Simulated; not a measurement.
**Single-point calculation, with input and output: LaYb5Cr6C9 (part 1 of 2)**

The run: single-point calculation of LaYb5Cr6C9 (21 atoms in the cell). Method and program: DFT PBE, scalar-relativistic, plane waves, PAW, spin-polarised.

The structure derives from a Materials Project entry. It belongs to a series of runs on one base structure; here: search for the state of the open shells. Figures and captions count atoms from 1; the log counts them from 0 in places.

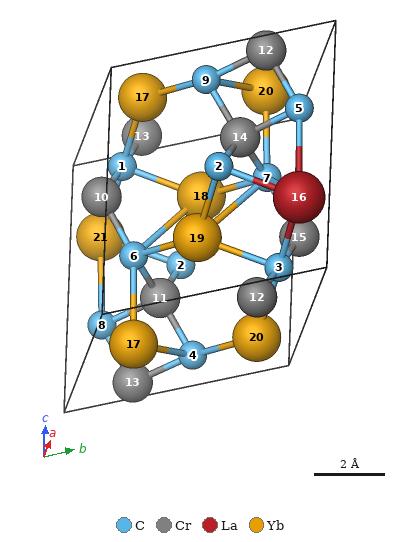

Figure 1. The input geometry (ball-and-stick view of the cell of the calculation, seen at an oblique angle; atoms are numbered from 1 in the order of the input). An atom can appear more than once, as a periodic image.

## Summary

```json
{"quantity": "outcome", "value": "converged"}
{"quantity": "electrons treated", "value": "251"}
{"quantity": "free energy", "value": "−97754.1676 eV"}
{"quantity": "Fermi energy", "value": "14.750 eV"}
{"quantity": "gap on the k-point mesh", "value": "0.09 eV"}
{"quantity": "net moment of the cell", "value": "4.98 μB"}
{"quantity": "integrated absolute moment", "value": "6.16 μB"}
{"quantity": "largest force (length of the vector)", "value": "1.472 eV/Å"}
{"quantity": "hardware", "value": "8 threads of Arm Neoverse V2, 24 GiB of memory available, shared host"}
{"quantity": "wall time", "value": "6.2 s (CPU time 38 s)"}
{"quantity": "peak memory", "value": "0.67 GiB"}
```

## Remarks

The k-point mesh is coarse (a preliminary or cheap run), so energies and forces are approximate. The electronic state found may not be the lowest one. Warnings of the run: the state was not tested for a lower one. So coarse a mesh can miss the band edges, so the true gap of this method can be much smaller, or zero.

## Input file
```yaml
crystal:
  lattice:
    - [1.5097732881, 3.4805049884, -5.3731127278]
    - [-3.6255210502, -1.7402524942, -5.3626692532]
    - [-5.1352943382, 5.2207574826, 0.0104434747]
  atoms:
    - { symbol: C, position: [0.3320692024, 0.1693833438, 0.8331012296] }
    - { symbol: C, position: [0.001178908, 0.4991055822, 0.5036313113] }
    - { symbol: C, position: [0.6683007044, 0.8362454024, 0.1629446235] }
    - { symbol: C, position: [0.1773742101, 0.5399691831, 0.0594107433] }
    - { symbol: C, position: [0.8556972678, 0.872463634, 0.7265938856] }
    - { symbol: C, position: [0.5161003218, 0.2065054829, 0.3908639531] }
    - { symbol: C, position: [0.483183835, 0.7970919812, 0.6082509213] }
    - { symbol: C, position: [0.153638525, 0.1317786958, 0.2686971266] }
    - { symbol: C, position: [0.819769125, 0.4558861592, 0.9362700496] }
    - { symbol: Cr, position: [0.5625114509, 0.0455927803, 0.6415004345] }
    - { symbol: Cr, position: [0.2286874053, 0.3767856268, 0.3016804788] }
    - { symbol: Cr, position: [0.8923063151, 0.7088797007, 0.9769032586] }
    - { symbol: Cr, position: [0.1076688218, 0.2864735818, 0.0247370297] }
    - { symbol: Cr, position: [0.7662901266, 0.6259298238, 0.6908604934] }
    - { symbol: Cr, position: [0.4406736473, 0.9583392924, 0.3548184263] }
    - { symbol: La, position: [0.9403829796, 0.873408439, 0.3315751683] }
    - { symbol: Yb, position: [0.6022308301, 0.2071244849, 0.9980568044], spin: 1.0 }
    - { symbol: Yb, position: [0.2782207488, 0.5369992919, 0.6640847994], spin: 1.0 }
    - { symbol: Yb, position: [0.7205013076, 0.4573133176, 0.3351807905], spin: 1.0 }
    - { symbol: Yb, position: [0.3986406832, 0.7902455354, -0.0046093951], spin: 1.0 }
    - { symbol: Yb, position: [0.0499308785, 0.1275456349, 0.6684773189], spin: 1.0 }
basis:
  ecutwfc: 420
kpoints:
  mp_grid: { grid: [1, 1, 1], shift: [0.0, 0.0, 0.0] }
hamiltonian:
  xc: pbe
scf:
  occupations: { method: gaussian, width: 0.05 }
output:
  forces: true
  stress: true
  eigenvalues: true
  populations: true
magnetization:
  spin_polarized: true
```

Launch command:
```bash
dft run input.yaml --threads 8 --pin off --max-ram 14336MiB --backend cpu --events-out ev --progress --plain --runs-dir out
```

## The program's output
```
Warning: where an SCF of this run starts from atoms to list the orders of its open shells, Yb (sites 16, 17, 18, 19, 20, from 0) starts with 0.44 μB on its 4f shell and 0.44 μB on its 5d shell, in the place of the 1.00 μB that the deck gives it: its open shells can hold no more by Hund's first rule. To start from spheres of the given moment, type scf.initial_density.shell_occupations: []
La: projections on atomic orbitals take those of the free atom [Kr 4d10] 4f0 5s2 5p6 5d1 6s2, of charge +0.00 (hamiltonian.pseudopotentials.projection_atoms); the dataset's partial waves leave at most 1.9e-5 of an orbital's norm unspanned inside its sphere
Yb: projections on atomic orbitals take those of the free atom [Kr 4d10] 4f14 5s2 5p6 5d0 6s2, of charge +0.00 (hamiltonian.pseudopotentials.projection_atoms); the dataset's partial waves leave at most 1.5e-4 of an orbital's norm unspanned inside its sphere
Engine: dft, aarch64-unknown-linux-gnu
Pseudopotentials: kind: paw
Pseudopotential: C, paw, valence charge 4, recommended cutoff 420 eV (normal), C.paw
Pseudopotential: Cr, paw, valence charge 14, recommended cutoff 420 eV (normal), Cr.paw
Pseudopotential: La, paw, valence charge 11, recommended cutoff 420 eV (normal), La.paw
Pseudopotential: Yb, paw, valence charge 24, recommended cutoff 420 eV (normal), Yb.paw
Functional definition: PBE
  parameter kappa = 0.804
  parameter beta = 0.06672455060314922
  exchange = pbe_x(kappa = kappa, mu = beta*pi^2/3)
  correlation = pbe_c(beta = beta)
Crystal: 21 atoms, lattice volume = 287.943 Å³
Basis set: ecut = 420 eV, 5629 PW (Γ), exchange–correlation on 90×90×100 points (8 copies of the dense FFT grid, shifted against one another)
Bands: 154, of which v1, the nominal top of the filled ones, is band 126 counted from 1 (125 counted from 0)
Symmetry: 1 space group operations
Space group: P1 (ITA 1), of the structure as read, at distance tolerance 6.6e-5 Å
Magnetic group: BNS 1.1 (UNI 1), of the structure as read, at distance tolerance 6.6e-5 Å
k-points: 1
Non-local potential: C, projectors of the file, l = 0: 2, l = 1: 2, l = 2: 1
Non-local potential: Cr, projectors of the file, l = 0: 3, l = 1: 2, l = 2: 3, l = 3: 1
Non-local potential: La, projectors of the file, l = 0: 3, l = 1: 2, l = 2: 2, l = 3: 3
Non-local potential: Yb, projectors of the file, l = 0: 3, l = 1: 2, l = 2: 2, l = 3: 3
PAW form: soft (Blöchl's): semilocal exchange-correlation on the pseudo side does not see the compensation charge
PAW one-centre angular grid: C, 110 points (default); XC on 64 Gauss nodes
PAW one-centre angular grid: Cr, 590 points (default); XC on 64 Gauss nodes
PAW one-centre angular grid: La, 590 points (default); XC on 64 Gauss nodes
PAW one-centre angular grid: Yb, 590 points (default); XC on 64 Gauss nodes
Initial density: superposition of atomic densities (chi_scale 0.1, normalization cell, long waves kept (reshape's long-wave potential 0.10 eV rms))
Starting moments: Σ|m| = 5 μB on 5 of 21 sites
Initial wavefunctions: pseudopotential atomic-orbital guess
Functional: x = pbe(κ = 0.804, μ = 0.2195149727645171), c = pbe(β = 0.06672455060314922)
SCF iter   1: F=—  HF=-97750.772733 eV  |F-HF|=—  |Δ(HF+E_count)|=         —  Δρ=1.10e-1 (↑1.10e-1 ↓1.05e-1)  dr2=1.92e2  dr2_m=1.05e0  M=3.004 μB ∫|m|=3.309 μB  β_m=0.30  ethr=3.10e-3  ⟨swp⟩=5.0  Hψ=1293  notcnv=0
Mixer restart at iter 1: flushing history
preconditioner: auto → Resta (q_TF=auto, 2.667 Å⁻¹)  ε∞=10.8  [insulator: Δε(μ)=0.187 eV  Ē_g=9.646 eV  σ=0.050 eV  W_gap=0.99  n_scr=90 (ndim 8)  ℏωp=30.2 eV  f_vac=0.000  D(μ)=1.06/eV (n_scr^D=0)  ε∞_Penn≈10.8]
spin=Collinear: Resta preconditioning applied to the charge; magnetization (m = ρ↑ − ρ↓) channel mixes plain (no charge-response kernel on spin).
SCF iter   2: F=—  HF=-97763.652624 eV  |F-HF|=—  |Δ(HF+E_count)|=    1.29e1  Δρ=3.81e-2 (↑3.26e-2 ↓3.81e-2)  dr2=2.53e1  dr2_m=4.98e-1  M=4.192 μB ∫|m|=4.368 μB  β_m=0.32  ethr=3.10e-3  ⟨swp⟩=5.0  Hψ=929  notcnv=0  defer=39
preconditioner: auto → Kerker (q_TF=auto, 2.667 Å⁻¹)  [metal: Δε(μ)=0.066 eV  Ē_g=8.310 eV  σ=0.050 eV  W_gap=0.48  n_scr=90 (ndim 8)  ℏωp=30.2 eV  f_vac=0.000  D(μ)=34.06/eV (n_scr^D=476)]
spin=Collinear: Kerker preconditioning applied to the charge; magnetization (m = ρ↑ − ρ↓) channel mixes plain (no charge-response kernel on spin).
SCF iter   3: F=—  HF=-97756.034285 eV  |F-HF|=—  |Δ(HF+E_count)|=    7.62e0  Δρ=2.89e-2 (↑2.89e-2 ↓2.51e-2)  dr2=1.65e1  dr2_m=4.68e-1  M=4.529 μB ∫|m|=4.812 μB  β_m=0.34  ethr=3.10e-3  ⟨swp⟩=5.5  Hψ=841  notcnv=0  defer=34
SCF iter   4: F=—  HF=-97754.355949 eV  |F-HF|=—  |Δ(HF+E_count)|=    1.68e0  Δρ=1.94e-2 (↑1.94e-2 ↓1.37e-2)  dr2=6.73e0  dr2_m=2.34e-1  M=4.782 μB ∫|m|=5.191 μB  β_m=0.55  ethr=3.10e-3  ⟨swp⟩=3.5  Hψ=507  notcnv=0  defer=39
SCF iter   5: F=—  HF=-97753.603992 eV  |F-HF|=—  |Δ(HF+E_count)|=   7.52e-1  Δρ=8.32e-3 (↑7.52e-3 ↓8.32e-3)  dr2=8.31e-1  dr2_m=3.39e-2  M=4.960 μB ∫|m|=5.724 μB  β_m=0.71  ethr=2.68e-3  ⟨swp⟩=4.5  Hψ=528  notcnv=0  defer=39
SCF iter   6: F=—  HF=-97753.762320 eV  |F-HF|=—  |Δ(HF+E_count)|=   1.58e-1  Δρ=9.70e-3 (↑4.33e-3 ↓9.70e-3)  dr2=3.59e-1  dr2_m=4.47e-2  M=4.980 μB ∫|m|=5.907 μB  β_m=0.81  ethr=3.31e-4  ⟨swp⟩=4.0  Hψ=639  notcnv=0  defer=41
SCF iter   7: F=—  HF=-97754.218576 eV  |F-HF|=—  |Δ(HF+E_count)|=   4.56e-1  Δρ=9.78e-3 (↑5.67e-3 ↓9.78e-3)  dr2=5.19e-1  dr2_m=3.93e-2  M=4.984 μB ∫|m|=5.969 μB  β_m=0.66  ethr=1.43e-4  ⟨swp⟩=6.0  Hψ=708  notcnv=0  defer=41
SCF iter   8: F=—  HF=-97754.130857 eV  |F-HF|=—  |Δ(HF+E_count)|=   8.77e-2  Δρ=4.99e-3 (↑2.26e-3 ↓4.99e-3)  dr2=1.24e-1  dr2_m=2.01e-2  M=4.979 μB ∫|m|=6.018 μB  β_m=0.74  ethr=1.43e-4  ⟨swp⟩=4.0  Hψ=668  notcnv=0  defer=41
SCF iter   9: F=—  HF=-97754.147151 eV  |F-HF|=—  |Δ(HF+E_count)|=   1.63e-2  Δρ=4.47e-3 (↑4.47e-3 ↓2.14e-3)  dr2=1.04e-1  dr2_m=6.46e-3  M=4.977 μB ∫|m|=6.075 μB  β_m=0.69  ethr=4.96e-5  ⟨swp⟩=4.5  Hψ=647  notcnv=0  defer=41
SCF iter  10: F=—  HF=-97754.164071 eV  |F-HF|=—  |Δ(HF+E_count)|=   1.69e-2  Δρ=1.63e-3 (↑1.63e-3 ↓1.05e-3)  dr2=2.40e-2  dr2_m=4.64e-4  M=4.976 μB ∫|m|=6.107 μB  β_m=0.83  ethr=4.14e-5  ⟨swp⟩=4.0  Hψ=571  notcnv=0  defer=41
SCF iter  11: F=—  HF=-97754.171870 eV  |F-HF|=—  |Δ(HF+E_count)|=   7.80e-3  Δρ=1.48e-3 (↑1.48e-3 ↓1.18e-3)  dr2=1.76e-2  dr2_m=1.65e-4  M=4.975 μB ∫|m|=6.123 μB  β_m=0.61  ethr=9.55e-6  ⟨swp⟩=4.0  Hψ=666  notcnv=0  defer=41
SCF iter  12: F=—  HF=-97754.167296 eV  |F-HF|=—  |Δ(HF+E_count)|=   4.57e-3  Δρ=5.07e-4 (↑5.07e-4 ↓3.67e-4)  dr2=1.88e-3  dr2_m=4.99e-5  M=4.975 μB ∫|m|=6.123 μB  β_m=0.66  ethr=7.03e-6  ⟨swp⟩=2.0  Hψ=608  notcnv=0  defer=41
SCF iter  13: F=—  HF=-97754.167689 eV  |F-HF|=—  |Δ(HF+E_count)|=   3.93e-4  Δρ=2.34e-4 (↑2.34e-4 ↓1.80e-4)  dr2=5.82e-4  dr2_m=1.64e-5  M=4.975 μB ∫|m|=6.123 μB  β_m=0.60  ethr=7.51e-7  ⟨swp⟩=2.0  Hψ=568  notcnv=0  defer=41
SCF iter  14: F=—  HF=-97754.167572 eV  |F-HF|=—  |Δ(HF+E_count)|=   1.16e-4  Δρ=1.02e-4 (↑9.61e-5 ↓1.02e-4)  dr2=1.38e-4  dr2_m=4.53e-6  M=4.975 μB ∫|m|=6.124 μB  β_m=0.58  ethr=2.32e-7  ⟨swp⟩=2.0  Hψ=551  notcnv=0  defer=41
SCF iter  15: F=—  HF=-97754.167541 eV  |F-HF|=—  |Δ(HF+E_count)|=   3.16e-5  Δρ=9.55e-5 (↑9.21e-5 ↓9.55e-5)  dr2=8.28e-5  dr2_m=2.88e-6  M=4.976 μB ∫|m|=6.125 μB  β_m=0.49  ethr=5.51e-8  ⟨swp⟩=2.0  Hψ=562  notcnv=0  defer=41
SCF iter  16: F=—  HF=-97754.167551 eV  |F-HF|=—  |Δ(HF+E_count)|=   9.95e-6  Δρ=4.17e-5 (↑2.57e-5 ↓4.17e-5)  dr2=1.31e-5  dr2_m=9.88e-7  M=4.976 μB ∫|m|=6.125 μB  β_m=0.75  ethr=3.30e-8  ⟨swp⟩=2.0  Hψ=501  notcnv=0  defer=41
SCF iter  17: F=—  HF=-97754.167560 eV  |F-HF|=—  |Δ(HF+E_count)|=   8.96e-6  Δρ=3.75e-5 (↑2.50e-5 ↓3.75e-5)  dr2=9.96e-6  dr2_m=6.69e-7  M=4.976 μB ∫|m|=6.126 μB  β_m=0.67  ethr=5.22e-9  ⟨swp⟩=2.0  Hψ=547  notcnv=0  defer=41
SCF iter  18: F=—  HF=-97754.167563 eV  |F-HF|=—  |Δ(HF+E_count)|=   2.99e-6  Δρ=2.77e-5 (↑2.51e-5 ↓2.77e-5)  dr2=5.89e-6  dr2_m=4.15e-7  M=4.976 μB ∫|m|=6.126 μB  β_m=0.52  ethr=3.97e-9  ⟨swp⟩=3.0  Hψ=599  notcnv=0  defer=41
SCF iter  19: F=—  HF=-97754.167561 eV  |F-HF|=—  |Δ(HF+E_count)|=   2.00e-6  Δρ=1.23e-5 (↑1.23e-5 ↓1.22e-5)  dr2=1.01e-6  dr2_m=1.64e-7  M=4.976 μB ∫|m|=6.126 μB  β_m=0.69  ethr=2.35e-9  ⟨swp⟩=3.0  Hψ=575  notcnv=0  defer=41
SCF iter  20: F=—  HF=-97754.167561 eV  |F-HF|=—  |Δ(HF+E_count)|=   7.57e-7  Δρ=7.33e-6 (↑7.24e-6 ↓7.33e-6)  dr2=4.99e-7  dr2_m=2.49e-8  M=4.976 μB ∫|m|=6.126 μB  β_m=0.55  ethr=4.01e-10  ⟨swp⟩=2.5  Hψ=561  notcnv=0  defer=41
SCF iter  21: F=—  HF=-97754.167561 eV  |F-HF|=—  |Δ(HF+E_count)|=   3.23e-7  Δρ=5.39e-6 (↑5.39e-6 ↓5.24e-6)  dr2=2.56e-7  dr2_m=5.88e-9  M=4.976 μB ∫|m|=6.125 μB  β_m=0.46  ethr=1.99e-10  ⟨swp⟩=3.0  Hψ=605  notcnv=0  defer=41
SCF iter  22: F=—  HF=-97754.167561 eV  |F-HF|=—  |Δ(HF+E_count)|=   8.28e-8  Δρ=2.15e-6 (↑1.63e-6 ↓2.15e-6)  dr2=4.18e-8  dr2_m=1.48e-9  M=4.976 μB ∫|m|=6.125 μB  β_m=0.50  ethr=1.02e-10  ⟨swp⟩=2.0  Hψ=520  notcnv=0  defer=41
SCF iter  23: F=—  HF=-97754.167561 eV  |F-HF|=—  |Δ(HF+E_count)|=   1.57e-8  Δρ=1.58e-6 (↑8.57e-7 ↓1.58e-6)  dr2=2.25e-8  dr2_m=8.46e-10  M=4.976 μB ∫|m|=6.125 μB  β_m=0.52  ethr=1.66e-11  ⟨swp⟩=2.0  Hψ=546  notcnv=0  defer=41
SCF iter  24: F=—  HF=-97754.167561 eV  |F-HF|=—  |Δ(HF+E_count)|=   5.44e-9  Δρ=9.11e-7 (↑5.34e-7 ↓9.11e-7)  dr2=7.83e-9  dr2_m=5.27e-10  M=4.976 μB ∫|m|=6.125 μB  β_m=0.76  ethr=8.95e-12  ⟨swp⟩=2.0  Hψ=548  notcnv=0  defer=41
SCF iter  25: F=—  HF=-97754.167561 eV  |F-HF|=—  |Δ(HF+E_count)|=   3.26e-9  Δρ=5.53e-7 (↑4.01e-7 ↓5.53e-7)  dr2=3.15e-9  dr2_m=1.80e-10  M=4.976 μB ∫|m|=6.125 μB  β_m=0.86  ethr=3.12e-12  ⟨swp⟩=2.0  Hψ=560  notcnv=0  defer=41
SCF iter  26: F=—  HF=-97754.167561 eV  |F-HF|=—  |Δ(HF+E_count)|=   1.46e-9  Δρ=5.48e-7 (↑5.48e-7 ↓4.87e-7)  dr2=2.21e-9  dr2_m=5.40e-11  M=4.976 μB ∫|m|=6.125 μB  β_m=0.65  ethr=1.26e-12  ⟨swp⟩=3.0  Hψ=610  notcnv=0  defer=41
SCF iter  27: F=-97754.167561 eV  HF=-97754.167561 eV  |F-HF|=5.23e-8  |Δ(HF+E_count)|=  1.75e-10  Δρ=2.73e-6 (↑7.84e-7 ↓2.73e-6)  dr2=4.08e-8  dr2_m=2.70e-9  M=4.976 μB ∫|m|=6.125 μB  ethr=1.00e-12  ⟨swp⟩=11.0  Hψ=2001  notcnv=0
SCF 1 converged in 27 iterations: F = -97754.167561 eV  dr2 = 4.08e-8
  greatest PAW one-centre occupation: 1.000 electrons in one spin orbital (limit 2), on the Cr atom at site 12 (counted from 0), in its partial waves of l = 0
```

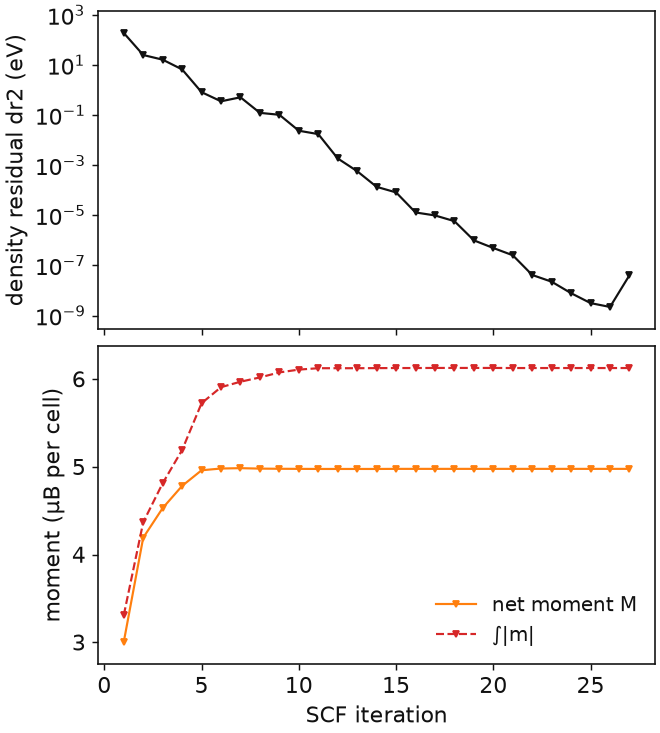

Figure 2. Convergence of the self-consistent field: density residual dr2 and magnetic moment against the SCF iteration. The residual comes down, with one marked jump up, by a factor of about 20, at step 27. The net moment goes from 3.0 to 5.0 μB per cell.
